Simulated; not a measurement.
**GaH₄+ (singlet): correlated methods under varied settings**

Aim: run GaH₄+ (singlet) at one geometry under a spread of methods and options, and see what each costs and gives.

Method: the settings change from run to run; program: unnamed code, Gaussian basis.

11 further runs of the same task are left out: 4 for a known fault of the program, 4 that didn't finish, 3 set aside as unsound or not needed.

### 1 The geometry

The geometry is a PBE0/def2-TZVP stationary point (not a proven minimum). No spin-orbit coupling is included. The filled d shell of Ga may be among the frozen orbitals whatever the setting's name suggests; the logs give the count.

5 atoms, charge 1, spin multiplicity 1.

Atoms are counted from 1 here; the program's logs count them from 0.

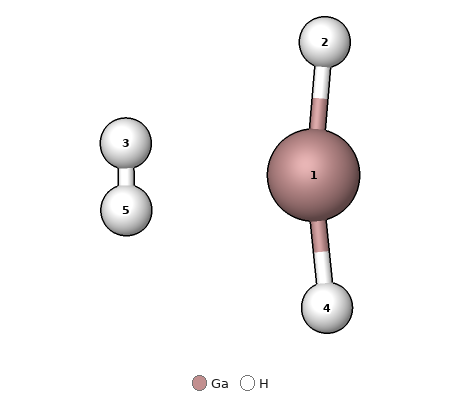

The structure; gallium pink, hydrogen white; atoms are numbered from 1 in the order of the file.

As a file:

```xyz
5

Ga    0.0000    0.0000   -0.0552
H     0.0000    1.5207   -0.1979
H     0.0000    0.3825    2.1069
H     0.0000   -1.5207   -0.1979
H     0.0000   -0.3825    2.1069
```

### 2 CCSD on UHF/6-31G

Contents of in.yaml:

```yaml
crystal:
  periodic: [false, false, false]
  atoms:
    - {symbol: Ga, position_ang: [0.000000, 0.000000, -0.055194]}
    - {symbol: H, position_ang: [0.000000, 1.520673, -0.197915]}
    - {symbol: H, position_ang: [0.000000, 0.382522, 2.106890]}
    - {symbol: H, position_ang: [0.000000, -1.520673, -0.197915]}
    - {symbol: H, position_ang: [0.000000, -0.382522, 2.106890]}
basis:
  gaussian: {orbitals: 6-31G}
total_charge: 1
magnetization: {spin_polarized: true, initial_magnetization: 0}
correlation: {method: ccsd, electrons: outside_noble_gas}
```

On the command line:

```console
$ dft run in.yaml --threads 1 --pin off --events-out ev --progress --plain --max-ram 2393MiB
```

Log:

```text
Functional definition: HF
  name "HF"
  cite "Fock, Z. Phys. 61, 126 (1930) doi:10.1007/BF01340294"
  parent pbe
  exchange = exact_x
  correlation = 0
381 factors; integrals over basis functions are off by at most 1.2e-3 eV
mean field evaluation 1: about -52379.1332 eV, gradient 5.6e0 eV
mean field evaluation 2: about -52379.1316 eV, gradient 5.6e0 eV
mean field evaluation 4: about -52379.4704 eV, gradient 6.5e-1 eV
mean field evaluation 8: about -52379.4712 eV, gradient 6.7e-7 eV
mean field evaluation 16: about -52379.4712 eV, gradient 2.6e-3 eV
mean field -52379.47119963 eV, -1924.9100625056 hartree, gradient 2.2e-6 eV, S^2 0.000000; 1 other end points of the search recorded, 0 dependent functions left out
14 core orbitals not correlated: weight in the atoms' cores, before any rotation towards them, 0.992 or more for the frozen orbitals, at most 0.003 for the correlated occupied ones
reference -52379.47119963 eV, -1924.9100625056 hartree; 3, 3 occupied and 20, 20 virtual orbitals, 381 factors
second order -1.33647025 eV of doubles, -0.00000000 eV of singles
cycle   1  -1.69836497 eV  change   -3.6e-1 eV  update   4.9e-2
cycle   2  -1.88532498 eV  change   -1.9e-1 eV  update   2.0e-2
cycle   3  -1.88950868 eV  change   -4.2e-3 eV  update   4.4e-3
cycle   4  -1.89045997 eV  change   -9.5e-4 eV  update   1.3e-3
cycle   5  -1.89050372 eV  change   -4.4e-5 eV  update   4.1e-4
cycle   6  -1.89043321 eV  change    7.1e-5 eV  update   6.1e-5
cycle   7  -1.89046031 eV  change   -2.7e-5 eV  update   1.6e-5
cycle   8  -1.89046412 eV  change   -3.8e-6 eV  update   4.8e-6
Total energy: -52381.36166375 eV, -1924.9795357806 hartree
```

It took 0.48 s on 1 thread of Arm Neoverse V2, shared host.

From the report: ⟨S²⟩ of the determinant 0.000 (pure singlet: 0.00); correlation -1.8905 eV; T1 0.009; largest double amplitude 0.09.

### 3 BCCD(T) on UHF/6-31G

in.yaml, as its differences from that of step 2:

```diff
@@ -12,2 +12,2 @@
 magnetization: {spin_polarized: true, initial_magnetization: 0}
-correlation: {method: ccsd, electrons: outside_noble_gas}
+correlation: {method: bccd_t, electrons: valence}
```

Launched as before.

Log:

```text
Functional definition: HF
  name "HF"
  cite "Fock, Z. Phys. 61, 126 (1930) doi:10.1007/BF01340294"
  parent pbe
  exchange = exact_x
  correlation = 0
381 factors; integrals over basis functions are off by at most 1.2e-3 eV
mean field evaluation 1: about -52379.1332 eV, gradient 5.6e0 eV
mean field evaluation 2: about -52379.1316 eV, gradient 5.6e0 eV
mean field evaluation 4: about -52379.4704 eV, gradient 6.5e-1 eV
mean field evaluation 8: about -52379.4712 eV, gradient 6.7e-7 eV
mean field evaluation 16: about -52379.4712 eV, gradient 2.6e-3 eV
mean field -52379.47119963 eV, -1924.9100625056 hartree, gradient 2.2e-6 eV, S^2 0.000000; 1 other end points of the search recorded, 0 dependent functions left out
9 core orbitals not correlated: weight in the atoms' cores, before any rotation towards them, 1.000 or more for the frozen orbitals, at most 0.000 for the correlated occupied ones
reference -52379.47119963 eV, -1924.9100625056 hartree; 8, 8 occupied and 20, 20 virtual orbitals, 381 factors
second order -5.98216056 eV of doubles, -0.00000000 eV of singles
cycle   1  -5.77076515 eV  change    2.1e-1 eV  update   6.1e-2
cycle   2  -6.04860515 eV  change   -2.8e-1 eV  update   2.3e-2
cycle   3  -6.08572247 eV  change   -3.7e-2 eV  update   1.1e-2
cycle   4  -6.07836081 eV  change    7.4e-3 eV  update   3.0e-3
cycle   5  -6.08020581 eV  change   -1.8e-3 eV  update   1.1e-3
cycle   6  -6.08010447 eV  change    1.0e-4 eV  update   2.5e-4
cycle   7  -6.08009030 eV  change    1.4e-5 eV  update   4.3e-5
cycle   8  -6.08010510 eV  change   -1.5e-5 eV  update   1.4e-5
perturbative correction -0.08271583 eV, -0.0030397508 hartree
Total energy: -52385.63402056 eV, -1925.1365419976 hartree
```

Wall time 0.93 s (1 thread of Arm Neoverse V2, shared host).

From the report: ⟨S²⟩ of the determinant 0.000 (pure singlet: 0.00); correlation -6.1628 eV; largest double amplitude 0.09.

### 4 BCCD on RHF/cc-pVDZ

in.yaml, as its differences from that of step 3:

```diff
@@ -9,5 +9,6 @@
 basis:
-  gaussian: {orbitals: 6-31G}
+  gaussian: {orbitals: cc-pVDZ}
 total_charge: 1
-magnetization: {spin_polarized: true, initial_magnetization: 0}
-correlation: {method: bccd_t, electrons: valence}
+magnetization: {spin_polarized: false}
+correlation: {method: bccd, electrons: outside_noble_gas}
+output: {forces: true}
```

Launched as before.

Log:

```text
Functional definition: HF
  name "HF"
  cite "Fock, Z. Phys. 61, 126 (1930) doi:10.1007/BF01340294"
  parent pbe
  exchange = exact_x
  correlation = 0
492 factors; integrals over basis functions are off by at most 1.5e-3 eV
mean field evaluation 1: about -52387.5050 eV, gradient 8.2e0 eV
mean field evaluation 2: about -52387.5070 eV, gradient 8.2e0 eV
mean field evaluation 4: about -52387.9130 eV, gradient 2.1e-1 eV
mean field evaluation 8: about -52387.9127 eV, gradient 7.9e-6 eV
mean field -52387.91268048 eV, -1925.2202812052 hartree, gradient 7.9e-6 eV, S^2 0.000000; 0 other end points of the search recorded, 0 dependent functions left out
14 core orbitals not correlated: weight in the atoms' cores, before any rotation towards them, 0.997 or more for the frozen orbitals, at most 0.001 for the correlated occupied ones
reference -52387.91268048 eV, -1925.2202812052 hartree; 3, 3 occupied and 30, 30 virtual orbitals, 492 factors
second order -2.12442283 eV of doubles, -0.00000000 eV of singles
cycle   1  -2.60162490 eV  change   -4.8e-1 eV  update   5.0e-2
cycle   2  -2.79177838 eV  change   -1.9e-1 eV  update   1.8e-2
cycle   3  -2.79479043 eV  change   -3.0e-3 eV  update   4.2e-3
cycle   4  -2.79500598 eV  change   -2.2e-4 eV  update   1.3e-3
cycle   5  -2.79490693 eV  change    9.9e-5 eV  update   4.4e-4
cycle   6  -2.79484408 eV  change    6.3e-5 eV  update   8.7e-5
cycle   7  -2.79487059 eV  change   -2.7e-5 eV  update   1.9e-5
cycle   8  -2.79487705 eV  change   -6.5e-6 eV  update   5.5e-6
the calculation of the forces begins
Total energy: -52390.70755754 eV, -1925.3229910425 hartree
Atom 0 at     0.000000     0.000000    -0.055194 Å, force    -0.000000     0.000000    -0.056094 eV/Å
Atom 1 at     0.000000     1.520673    -0.197915 Å, force     0.000000     0.221204    -0.051008 eV/Å
Atom 2 at     0.000000     0.382522     2.106890 Å, force     0.000000     0.229258     0.079055 eV/Å
Atom 3 at     0.000000    -1.520673    -0.197915 Å, force    -0.000000    -0.221204    -0.051008 eV/Å
Atom 4 at     0.000000    -0.382522     2.106890 Å, force     0.000000    -0.229258     0.079055 eV/Å
Dipole moment:     0.000000    -0.000000     0.209940 e Å
```

It took 0.9 s on 1 thread of Arm Neoverse V2, shared host.

From the report: correlation -2.7949 eV; largest double amplitude 0.08.

### 5 CASSCF(2,2)/cc-pVDZ

in.yaml, as its differences from that of step 4:

```diff
@@ -11,4 +11,3 @@
 total_charge: 1
-magnetization: {spin_polarized: false}
-correlation: {method: bccd, electrons: outside_noble_gas}
-output: {forces: true}
+correlation: {active_space: {window: {electrons: 2, orbitals: 2}, states: [{multiplicity: 1, weights: [1, 1, 1]}], root: 2}}
+scf: {lower_state_search: off}
```

Launched as before.

Log:

```text
Functional definition: HF
  name "HF"
  cite "Fock, Z. Phys. 61, 126 (1930) doi:10.1007/BF01340294"
  parent pbe
  exchange = exact_x
  correlation = 0
these checks for a lower state are left out or cut short: stability, starts, cluster_reference, orbital_swaps, neighbouring_geometries, increment
919 factors; integrals over basis functions are off by at most 2.2e-7 eV
mean field evaluation 1: about -52387.5037 eV, gradient 8.2e0 eV
mean field evaluation 2: about -52387.5069 eV, gradient 8.2e0 eV
mean field evaluation 4: about -52387.9131 eV, gradient 2.1e-1 eV
mean field evaluation 8: about -52387.9128 eV, gradient 9.2e-6 eV
mean field -52387.91278277 eV, -1925.2202849641 hartree, gradient 9.2e-6 eV, S^2 0.000000; 0 other end points of the search recorded, 0 dependent functions left out
reference -52387.91278277 eV, -1925.2202849641 hartree; 17, 17 occupied and 30, 30 virtual orbitals, 919 factors
state -52387.83396037 eV, -1925.2173882944 hartree
state -52380.68809471 eV, -1924.9547825748 hartree
state -52369.90407409 eV, -1924.5584771268 hartree
Total energy: -52369.90407409 eV, -1924.5584771268 hartree
Checks for a lower state left out: stability, starts, cluster_reference, orbital_swaps, neighbouring_geometries, increment
```

Run time: 0.75 s. Hardware: 1 thread of Arm Neoverse V2, shared host.

From the report: 4 determinants; active occupations (of the averaged states) 1.00, 1.00.

### 6 HF/def2-mTZVP

in.yaml, as its differences from that of step 5:

```diff
@@ -9,5 +9,6 @@
 basis:
-  gaussian: {orbitals: cc-pVDZ}
+  gaussian: {orbitals: def2-mTZVP}
 total_charge: 1
-correlation: {active_space: {window: {electrons: 2, orbitals: 2}, states: [{multiplicity: 1, weights: [1, 1, 1]}], root: 2}}
-scf: {lower_state_search: off}
+magnetization: {spin_polarized: false}
+hamiltonian: {xc: hf}
+output: {orbitals: {seedname: orbitals}}
```

The command is unchanged.

Log:

```text
Functional definition: HF
  name "HF"
  cite "Fock, Z. Phys. 61, 126 (1930) doi:10.1007/BF01340294"
  parent pbe
  exchange = exact_x
  correlation = 0
477 factors; integrals over basis functions are off by at most 1.5e-3 eV
mean field evaluation 1: about -52388.1189 eV, gradient 9.1e0 eV
mean field evaluation 2: about -52388.1168 eV, gradient 9.1e0 eV
mean field evaluation 4: about -52388.5862 eV, gradient 1.1e0 eV
mean field evaluation 8: about -52388.5870 eV, gradient 9.5e-5 eV
mean field -52388.58699679 eV, -1925.2450618724 hartree, gradient 1.4e-5 eV, S^2 0.000000; 0 other end points of the search recorded, 0 dependent functions left out
reference -52388.58699679 eV, -1925.2450618724 hartree; 17, 17 occupied and 31, 31 virtual orbitals, 477 factors
Total energy: -52388.58699679 eV, -1925.2450618724 hartree
```

Run time: 0.24 s. Hardware: 1 thread of Arm Neoverse V2, shared host.

### 7 CCSD on RHF/cc-pVDZ

in.yaml, as its differences from that of step 6:

```diff
@@ -9,6 +9,6 @@
 basis:
-  gaussian: {orbitals: def2-mTZVP}
+  gaussian: {orbitals: cc-pVDZ}
 total_charge: 1
 magnetization: {spin_polarized: false}
-hamiltonian: {xc: hf}
-output: {orbitals: {seedname: orbitals}}
+correlation: {method: ccsd, electrons: all}
+scf: {lower_state_search: light}
```

Launched as before.

Log:

```text
Functional definition: HF
  name "HF"
  cite "Fock, Z. Phys. 61, 126 (1930) doi:10.1007/BF01340294"
  parent pbe
  exchange = exact_x
  correlation = 0
492 factors; integrals over basis functions are off by at most 1.5e-3 eV
mean field evaluation 1: about -52387.5050 eV, gradient 8.2e0 eV
mean field evaluation 2: about -52387.5070 eV, gradient 8.2e0 eV
mean field evaluation 4: about -52387.9130 eV, gradient 2.1e-1 eV
mean field evaluation 8: about -52387.9127 eV, gradient 7.9e-6 eV
mean field -52387.91268048 eV, -1925.2202812052 hartree, gradient 7.9e-6 eV, S^2 0.000000; 0 other end points of the search recorded, 0 dependent functions left out
reference -52387.91268048 eV, -1925.2202812052 hartree; 17, 17 occupied and 30, 30 virtual orbitals, 492 factors
second order -2.85459191 eV of doubles, -0.00000000 eV of singles
cycle   1  -3.29081084 eV  change   -4.4e-1 eV  update   5.8e-2
cycle   2  -3.50308855 eV  change   -2.1e-1 eV  update   2.0e-2
cycle   3  -3.52697524 eV  change   -2.4e-2 eV  update   7.0e-3
cycle   4  -3.52734357 eV  change   -3.7e-4 eV  update   2.5e-3
cycle   5  -3.52748391 eV  change   -1.4e-4 eV  update   5.7e-4
cycle   6  -3.52740104 eV  change    8.3e-5 eV  update   1.4e-4
cycle   7  -3.52740002 eV  change    1.0e-6 eV  update   3.3e-5
Total energy: -52391.44008051 eV, -1925.3499107651 hartree
```

Run time: 0.63 s. Hardware: 1 thread of Arm Neoverse V2, shared host.

From the report: correlation -3.5274 eV; T1 0.005; largest double amplitude 0.08.

[end of part 1 of 2]
